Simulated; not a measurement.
# C3H6N radical: one molecule under many settings

How do the results and run time of C3H6N radical respond when the settings are drawn wide?

Program: an electronic-structure code, Gaussian basis. Level of theory: the settings change from run to run. These are calculated values, not measurements.

### 1 The relaxed structure

An earlier PBE0-D4 in a triple-zeta def2 set relaxation fixed the geometry.

SMILES `C=CC[NH]`, 10 atoms, charge 0, spin multiplicity 2.

Atoms are counted from 1 here; the program's logs count them from 0.

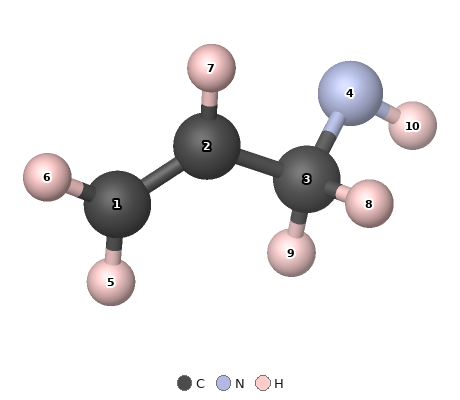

The structure; carbon dark grey, nitrogen light blue, hydrogen pink; atoms are numbered from 1 in the order of the file.

### 2 HSE06/cc-pVTZ-DK

Set apart from the defaults: restricted open-shell orbitals, a grid of angular degree 23, D3(BJ) with three-body dispersion.

Contents of in.yaml:

```yaml
crystal:
  periodic: [false, false, false]
  atoms:
    - {symbol: C, position_ang: [0.177202, 1.671114, 0.102603]}
    - {symbol: C, position_ang: [0.520280, 0.413546, 0.333325]}
    - {symbol: C, position_ang: [-0.331709, -0.766917, 0.000886]}
    - {symbol: N, position_ang: [0.412025, -1.807743, -0.643621]}
    - {symbol: H, position_ang: [-0.767940, 1.922766, -0.369631]}
    - {symbol: H, position_ang: [0.824401, 2.496443, 0.374551]}
    - {symbol: H, position_ang: [1.477306, 0.180298, 0.793630]}
    - {symbol: H, position_ang: [-0.757438, -1.184774, 0.933990]}
    - {symbol: H, position_ang: [-1.207173, -0.454657, -0.590282]}
    - {symbol: H, position_ang: [-0.263955, -2.521177, -0.932550]}
basis:
  gaussian: {orbitals: cc-pVTZ-DK, final_grid: {core_spheres: 8, valence_spheres: 7, degree: 23}}
magnetization: {spin_polarized: false, initial_magnetization: 1}
hamiltonian: {xc: {name: HSE06}, dispersion: d3bjatm}
```

Run with:

```console
$ dft run in.yaml --threads 4 --pin off --events-out ev --progress --plain --max-ram 10444MiB
```

What it wrote:

```text
Functional definition: HSE06
  name "HSE06"
  cite "Heyd, Scuseria & Ernzerhof, J. Chem. Phys. 118, 8207 (2003) doi:10.1063/1.1564060"
  cite "Krukau, Vydrov, Izmaylov & Scuseria, J. Chem. Phys. 125, 224106 (2006) doi:10.1063/1.2404663"
  cite "Heyd & Scuseria, J. Chem. Phys. 120, 7274 (2004) doi:10.1063/1.1668634"
  cite "Ernzerhof & Perdew, J. Chem. Phys. 109, 3313 (1998) doi:10.1063/1.476928"
  cite "Perdew, Burke & Ernzerhof, Phys. Rev. Lett. 77, 3865 (1996) doi:10.1103/PhysRevLett.77.3865"
  parent pbe
  parameter a = 0.25
  parameter omega = 0.11/bohr
  # The whole range is PBE's own exchange, as in plane waves. The composition of these papers is wPBEh.
  exchange = pbe_x - a*pbe_x_sr(omega) + a*exact_x_sr(omega)
  correlation = pbe_c
1060 factors; their error is unknown
104 factors; integrals over basis functions are off by at most 4.1e-7 eV
mean field evaluation 1: about -4686.6123 eV, gradient 5.5e1 eV
mean field evaluation 2: about -4683.6483 eV, gradient 6.3e1 eV
mean field evaluation 4: about -4693.8145 eV, gradient 5.2e0 eV
mean field evaluation 8: about -4693.8668 eV, gradient 3.2e-1 eV
mean field evaluation 16: about -4693.8669 eV, gradient 2.5e-5 eV
mean field -4693.86694246 eV, -172.4964285181 hartree, gradient 2.5e-5 eV, S^2 0.750000; 0 other end points of the search recorded, 0 dependent functions left out
reference -4693.86697884 eV, -172.4964298549 hartree; 16, 15 occupied and 188, 189 virtual orbitals, 1060 factors
Total energy: -4693.96693768 eV, -172.5001032748 hartree
Relativity: scalar
```

Run time: 1.5 s. Hardware: 4 threads of Intel Xeon Platinum 8488C, shared host; peak memory 0.49 GiB.

### 3 PBEsol/6-31G

Options: D3(BJ) dispersion, high accuracy.

Changes to in.yaml since step 2:

```diff
@@ -14,4 +14,5 @@
 basis:
-  gaussian: {orbitals: cc-pVTZ-DK, final_grid: {core_spheres: 8, valence_spheres: 7, degree: 23}}
-magnetization: {spin_polarized: false, initial_magnetization: 1}
-hamiltonian: {xc: {name: HSE06}, dispersion: d3bjatm}
+  gaussian: {orbitals: 6-31G}
+magnetization: {spin_polarized: true, initial_magnetization: 1}
+hamiltonian: {xc: {name: PBEsol}, dispersion: d3bj}
+accuracy: high
```

The command is unchanged.

What it wrote:

```text
Functional definition: PBEsol
  name "PBEsol"
  cite "Perdew et al., Phys. Rev. Lett. 100, 136406 (2008) doi:10.1103/PhysRevLett.100.136406"
  cite "Perdew, Burke & Ernzerhof, Phys. Rev. Lett. 77, 3865 (1996) doi:10.1103/PhysRevLett.77.3865"
  parent pbesol
  exchange = pbesol_x
  correlation = pbesol_c
1297 factors; integrals over basis functions are off by at most 3.5e-9 eV
mean field evaluation 1: about -4661.4970 eV, gradient 3.7e1 eV
mean field evaluation 2: about -4655.5682 eV, gradient 5.0e1 eV
mean field evaluation 4: about -4668.6302 eV, gradient 3.9e0 eV
mean field evaluation 8: about -4668.6884 eV, gradient 6.1e-2 eV
mean field evaluation 16: about -4668.6884 eV, gradient 5.0e-5 eV
mean field -4668.68842997 eV, -171.5711352508 hartree, gradient 1.2e-8 eV, S^2 0.752097; 0 other end points of the search recorded, 0 dependent functions left out
reference -4668.68843216 eV, -171.5711353312 hartree; 16, 15 occupied and 32, 33 virtual orbitals, 1297 factors
Total energy: -4668.74732506 eV, -171.5732996052 hartree
```

It took 1.1 s on 4 threads of Intel Xeon Platinum 8488C, shared host.

⟨S²⟩ 0.752.

### 4 wB97X-V/STO-3G

Changes to in.yaml since step 3:

```diff
@@ -14,5 +14,4 @@
 basis:
-  gaussian: {orbitals: 6-31G}
+  gaussian: {orbitals: STO-3G}
 magnetization: {spin_polarized: true, initial_magnetization: 1}
-hamiltonian: {xc: {name: PBEsol}, dispersion: d3bj}
-accuracy: high
+hamiltonian: {xc: {name: wB97X-V}}
```

Same command.

What it wrote, shortened:

```text
Functional definition: wB97X-V
  name "wB97X-V"
  cite "Mardirossian & Head-Gordon, Phys. Chem. Chem. Phys. 16, 9904 (2014) doi:10.1039/C3CP54374A"
  cite "Becke, J. Chem. Phys. 107, 8554 (1997) doi:10.1063/1.475007"
  cite "Vydrov & Van Voorhis, J. Chem. Phys. 133, 244103 (2010) doi:10.1063/1.3521275"
[...]
      + integral(e_c_pw_opposite_spin*poly(b97_u_opposite, cos0, cos1)) + vv10(b, c)
358 factors; integrals over basis functions are off by at most 4.8e-5 eV
142 factors; integrals over basis functions are off by at most 1.6e-6 eV
[...]
mean field -4636.54148517 eV, -170.3897568193 hartree, gradient 6.7e-5 eV, S^2 0.752453; 0 other end points of the search recorded, 0 dependent functions left out
reference -4636.54148411 eV, -170.3897567802 hartree; 16, 15 occupied and 10, 11 virtual orbitals, 358 factors
Total energy: -4636.54148411 eV, -170.3897567802 hartree
```

Run time: 1.2 s. Hardware: 4 threads of Intel Xeon Platinum 8488C, shared host.

⟨S²⟩ 0.752.

### 5 revPBE/cc-pVTZ-DK

Options: restricted open-shell orbitals, atoms shaken by 0.03 Å, D3(BJ) with three-body dispersion.

Contents of in.yaml:

```yaml
crystal:
  periodic: [false, false, false]
  atoms:
    - {symbol: C, position_ang: [0.199737, 1.647213, 0.112467]}
    - {symbol: C, position_ang: [0.539400, 0.378427, 0.321986]}
    - {symbol: C, position_ang: [-0.362753, -0.747961, -0.016902]}
    - {symbol: N, position_ang: [0.401428, -1.781127, -0.632327]}
    - {symbol: H, position_ang: [-0.768170, 1.985672, -0.372090]}
    - {symbol: H, position_ang: [0.823383, 2.499380, 0.354914]}
    - {symbol: H, position_ang: [1.505631, 0.149848, 0.787641]}
    - {symbol: H, position_ang: [-0.766202, -1.159788, 0.922162]}
    - {symbol: H, position_ang: [-1.185414, -0.457695, -0.616680]}
    - {symbol: H, position_ang: [-0.231635, -2.479931, -0.919033]}
basis:
  gaussian: {orbitals: cc-pVTZ-DK}
magnetization: {spin_polarized: false, initial_magnetization: 1}
hamiltonian: {xc: {name: revPBE}, dispersion: d3bjatm}
```

Launched as before.

What it wrote:

```text
Functional definition: revPBE
  name "revPBE"
  cite "Zhang & Yang, Phys. Rev. Lett. 80, 890 (1998) doi:10.1103/PhysRevLett.80.890"
  cite "Perdew, Burke & Ernzerhof, Phys. Rev. Lett. 77, 3865 (1996) doi:10.1103/PhysRevLett.77.3865"
  parameter kappa = 1.245
  parameter beta = 0.06672455060314922
  exchange = pbe_x(kappa = kappa, mu = beta*pi^2/3)
  correlation = pbe_c(beta = beta)
1033 factors; their error is unknown
mean field evaluation 1: about -4688.0606 eV, gradient 6.5e1 eV
mean field evaluation 2: about -4674.9100 eV, gradient 9.5e1 eV
mean field evaluation 4: about -4697.9867 eV, gradient 1.2e1 eV
mean field evaluation 8: about -4698.3718 eV, gradient 2.5e-1 eV
mean field evaluation 16: about -4698.3489 eV, gradient 3.3e-4 eV
mean field -4698.34887897 eV, -172.6611366467 hartree, gradient 5.2e-5 eV, S^2 0.750000; 1 other end points of the search recorded, 0 dependent functions left out
reference -4698.34892409 eV, -172.6611383052 hartree; 16, 15 occupied and 188, 189 virtual orbitals, 1033 factors
Total energy: -4698.79779095 eV, -172.6776338578 hartree
Relativity: scalar
```

It took 1.6 s on 4 threads of Intel Xeon Platinum 8488C, shared host.

### 6 B3LYP5/def2-mTZVP

This run has restricted open-shell orbitals, atoms shaken by 0.03 Å, the search for lower states set to light.

Contents of in.yaml:

```yaml
crystal:
  periodic: [false, false, false]
  atoms:
    - {symbol: C, position_ang: [0.204663, 1.665262, 0.143398]}
    - {symbol: C, position_ang: [0.494375, 0.414836, 0.294003]}
    - {symbol: C, position_ang: [-0.349945, -0.761233, 0.003068]}
    - {symbol: N, position_ang: [0.432502, -1.810435, -0.604118]}
    - {symbol: H, position_ang: [-0.778634, 1.910506, -0.327642]}
    - {symbol: H, position_ang: [0.782948, 2.464443, 0.357256]}
    - {symbol: H, position_ang: [1.443919, 0.204164, 0.804573]}
    - {symbol: H, position_ang: [-0.782195, -1.182059, 0.948270]}
    - {symbol: H, position_ang: [-1.224169, -0.495021, -0.551867]}
    - {symbol: H, position_ang: [-0.237943, -2.538479, -0.929694]}
basis:
  gaussian: {orbitals: def2-mTZVP}
magnetization: {spin_polarized: false, initial_magnetization: 1}
hamiltonian: {xc: {name: B3LYP5}}
scf: {lower_state_search: light}
output: {forces: true}
```

The command is unchanged.

What it wrote, shortened:

```text
Functional definition: B3LYP5
  name "B3LYP5"
  cite "Stephens, Devlin, Chabalowski & Frisch, J. Phys. Chem. 98, 11623 (1994) doi:10.1021/j100096a001"
  cite "Becke, Phys. Rev. A 38, 3098 (1988) doi:10.1103/PhysRevA.38.3098"
  cite "Lee, Yang & Parr, Phys. Rev. B 37, 785 (1988) doi:10.1103/PhysRevB.37.785"
  cite "Vosko, Wilk & Nusair, Can. J. Phys. 58, 1200 (1980) doi:10.1139/p80-159"
[...]
900 factors; integrals over basis functions are off by at most 1.0e-3 eV
[...]
mean field -4694.36902303 eV, -172.5148796389 hartree, gradient 4.4e-5 eV, S^2 0.750000; 0 other end points of the search recorded, 0 dependent functions left out
[...]
reference -4694.36927113 eV, -172.5148887564 hartree; 16, 15 occupied and 78, 79 virtual orbitals, 900 factors
Total energy: -4694.36927113 eV, -172.5148887564 hartree
Atom 0 at     0.204663     1.665262     0.143398 Å, force    -3.982096    -0.273220    -2.043567 eV/Å
Atom 1 at     0.494375     0.414836     0.294003 Å, force     1.665078    -1.246798     1.541780 eV/Å
Atom 2 at    -0.349945    -0.761233     0.003068 Å, force     0.291289    -0.740368     0.712657 eV/Å
Atom 3 at     0.432502    -1.810435    -0.604118 Å, force    -0.340352    -0.510955    -0.308938 eV/Å
Atom 4 at    -0.778634     1.910506    -0.327642 Å, force     0.730622     0.053584     0.334526 eV/Å
Atom 5 at     0.782948     2.464443     0.357256 Å, force     1.995927     2.249356     0.871082 eV/Å
Atom 6 at     1.443919     0.204164     0.804573 Å, force    -0.177039    -0.321707    -0.341569 eV/Å
Atom 7 at    -0.782195    -1.182059     0.948270 Å, force     0.300185     0.185423    -0.182521 eV/Å
Atom 8 at    -1.224169    -0.495021    -0.551867 Å, force    -0.767049     0.297983    -0.739996 eV/Å
Atom 9 at    -0.237943    -2.538479    -0.929694 Å, force     0.283435     0.306702     0.156547 eV/Å
Dipole moment:    -0.410857     0.010983     0.079998 e Å
```

It took 1.1 s on 4 threads of Intel Xeon Platinum 8488C, shared host.

Largest force 4.484 eV/Å, dipole 2.01 D.

[end of part 1 of 2]
